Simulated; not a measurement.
## Single-point calculation, with input and output: BN

System: BN (P6₃/mmc, 4 atoms in the cell).
Method: DFT r2SCAN, scalar-relativistic, plane waves, PAW, no spin polarisation.

The structure derives from a Materials Project entry. It belongs to a series of runs on one base structure; here: structure listed in a database for this formula (P6_3/mmc, No. 194). Figures and captions count atoms from 1; the log counts them from 0 in places.

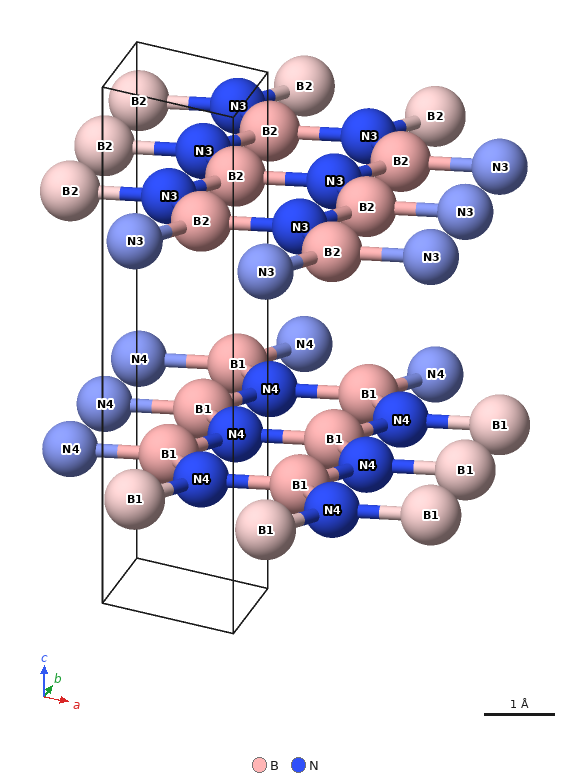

*The structure (ball-and-stick view of the cell of the calculation, repeated 2 × 3 × 1, seen slightly off an axis; neighbours outside the cell are drawn fainter; atoms are numbered from 1 in the order of the input).*

### The input
```yaml
crystal:
  lattice:
    - [2.5124282281, 0.0, 0.0]
    - [-1.2562141141, 2.1758266707, 0.0]
    - [0.0, 0.0, 7.707265]
  atoms:
    - { symbol: B, position: [0.33333333, 0.66666667, 0.25] }
    - { symbol: B, position: [0.66666667, 0.33333333, 0.75] }
    - { symbol: "N", position: [0.33333333, 0.66666667, 0.75] }
    - { symbol: "N", position: [0.66666667, 0.33333333, 0.25] }
basis:
  ecutwfc: 500
kpoints:
  mp_grid: { grid: [12, 12, 4] }
hamiltonian:
  xc: r2scan
scf:
  occupations: { method: gaussian, width: 0.1 }
  lower_state_search: "off"
output:
  forces: true
  stress: true
  eigenvalues: true
```

Launch command:
```bash
dft run input.yaml --threads 1 --pin off --max-ram 3072MiB --backend cpu --events-out ev --progress --plain --runs-dir out
```

### Output
```
Engine: dft, x86_64-unknown-linux-gnu
Pseudopotentials: kind: paw
Pseudopotential: B, paw, valence charge 3, recommended cutoff 500 eV (meta_gga), B.paw
Pseudopotential: N, paw, valence charge 5, recommended cutoff 500 eV (meta_gga), N.paw
Functional definition: r2SCAN
  parameter k0 = 0.174
  parameter k1 = 0.065
  parameter a1 = 4.9479
  exchange = r2scan_x(k0 = k0, k1 = k1, a1 = a1)
  correlation = r2scan_c
Crystal: 4 atoms, lattice volume = 42.133 Å³
Basis set: ecut = 500 eV, 1067 PW (Γ), exchange–correlation on 80×80×240 points (64 copies of the dense FFT grid, shifted against one another)
Bands: 12, of which v1, the nominal top of the filled ones, is band 8 counted from 1 (7 counted from 0)
Symmetry: 24 space group operations
Space group: P63/mmc (ITA 194), of the structure as read, at distance tolerance 3.5e-5 Å
k-points: 57 of 576
Non-local potential: B, projectors of the file, l = 0: 2, l = 1: 2, l = 2: 1
Non-local potential: N, projectors of the file, l = 0: 2, l = 1: 2, l = 2: 1
PAW form: soft (Blöchl's): semilocal exchange-correlation on the pseudo side does not see the compensation charge
PAW frozen core: B, regenerated for the run's functional (the file was generated under x = pbe(κ = 0.804, μ = 0.2195149727645171), c = pbe(β = 0.06672455060314922))
PAW frozen core: N, regenerated for the run's functional (the file was generated under x = pbe(κ = 0.804, μ = 0.2195149727645171), c = pbe(β = 0.06672455060314922))
PAW one-centre angular grid: B, 302 points (default); XC on 160 Gauss nodes
PAW one-centre angular grid: N, 302 points (default); XC on 160 Gauss nodes
Initial density: superposition of atomic densities (neutral atoms: chi_scale 0, normalization atom), corrected by the library's trained network
Initial wavefunctions: pseudopotential atomic-orbital guess
Functional: x = r2scan, c = r2scan; τ floored in thin density (d = 2e-4 eV/Å³)
SCF iter   1: F=-1088.216929 eV  HF=-1088.092931 eV  |F-HF|=1.24e-1  |Δ(HF+E_count)|=         —  Δρ=7.99e-3  dr2=1.73e-2  dr2_τ=6.68e-1  ethr=1.77e-3  ⟨swp⟩=6.4  Hψ=4511  notcnv=0
preconditioner: auto → none  [insulator: Δε(μ)=4.865 eV  Ē_g=16.445 eV  σ=0.100 eV  W_gap=1.00  n_scr=4 (ndim 8)  ℏωp=22.9 eV  f_vac=0.162  D(μ)=0.00/eV (n_scr^D=0)  ε∞_Penn≈2.9]
SCF iter   2: F=-1088.224570 eV  HF=-1088.224899 eV  |F-HF|=3.29e-4  |Δ(HF+E_count)|=   1.32e-1  Δρ=4.97e-3  dr2=4.17e-3  dr2_τ=2.89e-4  ethr=1.08e-4  ⟨swp⟩=2.0  Hψ=2053  notcnv=0
SCF iter   3: F=-1088.224744 eV  HF=-1088.224906 eV  |F-HF|=1.62e-4  |Δ(HF+E_count)|=   7.06e-6  Δρ=9.06e-4  dr2=2.91e-4  dr2_τ=1.23e-4  ethr=2.60e-5  ⟨swp⟩=2.1  Hψ=1382  notcnv=0
SCF iter   4: F=-1088.224843 eV  HF=-1088.224859 eV  |F-HF|=1.66e-5  |Δ(HF+E_count)|=   4.65e-5  Δρ=3.06e-4  dr2=3.13e-5  dr2_τ=2.16e-6  ethr=1.82e-6  ⟨swp⟩=2.0  Hψ=1336  notcnv=0
SCF iter   5: F=-1088.224851 eV  HF=-1088.224851 eV  |F-HF|=4.17e-7  |Δ(HF+E_count)|=   8.18e-6  Δρ=1.32e-4  dr2=4.96e-6  dr2_τ=4.30e-7  ethr=1.96e-7  ⟨swp⟩=2.0  Hψ=1116  notcnv=0
SCF iter   6: F=-1088.224852 eV  HF=-1088.224852 eV  |F-HF|=2.19e-7  |Δ(HF+E_count)|=   7.68e-7  Δρ=5.48e-5  dr2=8.97e-7  dr2_τ=1.54e-8  ethr=3.10e-8  ⟨swp⟩=2.1  Hψ=1041  notcnv=0
SCF iter   7: F=-1088.224852 eV  HF=-1088.224852 eV  |F-HF|=7.73e-9  |Δ(HF+E_count)|=   1.33e-9  Δρ=1.13e-5  dr2=3.58e-8  dr2_τ=6.65e-10  ethr=6.25e-10  ⟨swp⟩=3.5  Hψ=3188  notcnv=0
SCF 1 converged in 7 iterations: F = -1088.224852 eV  dr2 = 3.58e-8
  greatest PAW one-centre occupation: 0.804 electrons in one spin orbital (limit 2), on the N atom at site 3 (counted from 0), in its partial waves of l = 0
SCF converged after 7 iterations
Free energy (F): -1088.224852 eV
Harris-Foulkes:  -1088.224852 eV  (|F-HF|=7.73e-9)
Internal energy: -1088.224852 eV  (E = F + TS)
E sigma→0 (E₀):  -1088.224852 eV
Fermi energy:    5.396182 eV
--- Per-component energies (eV) ---
  E_band       = -71.669797
  E_kinetic    = 365.654440
  E_local      = -854.423503  (includes V_loc(G=0)·N_el)
  E_nonlocal   = 113.812973
  E_hartree    = 293.708204
  E_xc         = -181.490664
  E_vxc        = -251.843232  (∫ρ·V_xc dr)
  E_paw        = -419.497238  (= ΣΔE_a)
  E_vpaw       = -46.844445  (= ΣTr[D̂ρ^β])
  E_aug_tail   = 0.000041  (compensation charges beyond the density's cutoff)
  E_vtau       = 14.559237  (kinetic-family band-sum trace: ∫τ·v_τ [+ j·A + Jᵃ·Aᵃ] dr)
  E_ewald      = -405.893091
  E_core_change = -0.096013  (= ΣΔE_core)
  E_smearing   = -0.000000  (= −TS)
  E_closure    = 0.000000  (closes the sum)
  Σ components = -1088.224852   (vs F -1088.224852, Δ=0.00e0)
--- Forces (eV/Å), atoms counted from 1 ---
  atom   1  B     -0.00000000    -0.00000000     0.00000000
  atom   2  B      0.00000000     0.00000000     0.00000000
  atom   3  N      0.00000000    -0.00000000     0.00000000
  atom   4  N      0.00000000     0.00000000     0.00000000
  max |Σ_I F_I| component: 2.13e-16 eV/Å
--- Stress (GPa, compression-positive) ---
       -4.381912      -0.000000       0.000000
       -0.000000      -4.381912       0.000000
        0.000000       0.000000      -0.982091
  P = ⅓ Tr σ = -3.2486 GPa (-32.486 kbar)
--- Band table (eV; the first three rows and the last of 57) ---
  k-point 0: bands = ["-15.6733", "-15.5893", "-2.8558", "-1.8539", "1.6020", "1.6020", "1.6098", "1.6098", "7.8194", "12.0202", "14.5850", "15.2932"]
  k-point 1: bands = ["-15.6612", "-15.6018", "-2.7264", "-2.0218", "1.6031", "1.6031", "1.6086", "1.6086", "8.2837", "11.0610", "15.2180", "15.2985"]
  k-point 2: bands = ["-15.6317", "-15.6317", "-2.3929", "-2.3929", "1.6059", "1.6059", "1.6059", "1.6059", "9.5047", "9.5047", "15.3114", "15.3114"]
  k-point 56: bands = ["-11.9109", "-11.9109", "-5.1162", "-5.1162", "-4.5004", "-4.5004", "2.9699", "2.9699", "8.2698", "8.2698", "15.5344", "15.5344"]
```

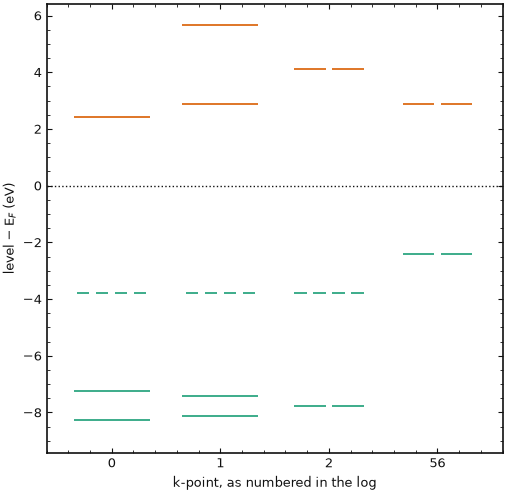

*Kohn–Sham levels near the Fermi level (dotted) at the few k-points that the log prints; levels within 0.02 eV of each other stand side by side.*

Among these points the highest filled and lowest empty levels are 4.85 eV apart, which is the gap on the mesh.

### Results in brief

```json
{"quantity": "outcome", "value": "converged"}
{"quantity": "space group (tolerance 0.01 Å)", "value": "P6₃/mmc (194)"}
{"quantity": "electrons treated", "value": "16"}
{"quantity": "free energy", "value": "−1088.2249 eV"}
{"quantity": "Fermi energy", "value": "5.396 eV"}
{"quantity": "gap on the k-point mesh", "value": "4.85 eV"}
{"quantity": "pressure", "value": "−3.25 GPa"}
{"quantity": "largest force (length of the vector)", "value": "under 0.001 eV/Å"}
{"quantity": "hardware", "value": "1 thread of Intel Xeon (Granite Rapids), 32 GiB of memory available, shared host"}
{"quantity": "wall time", "value": "3.6 s"}
{"quantity": "peak memory", "value": "0.44 GiB"}
```
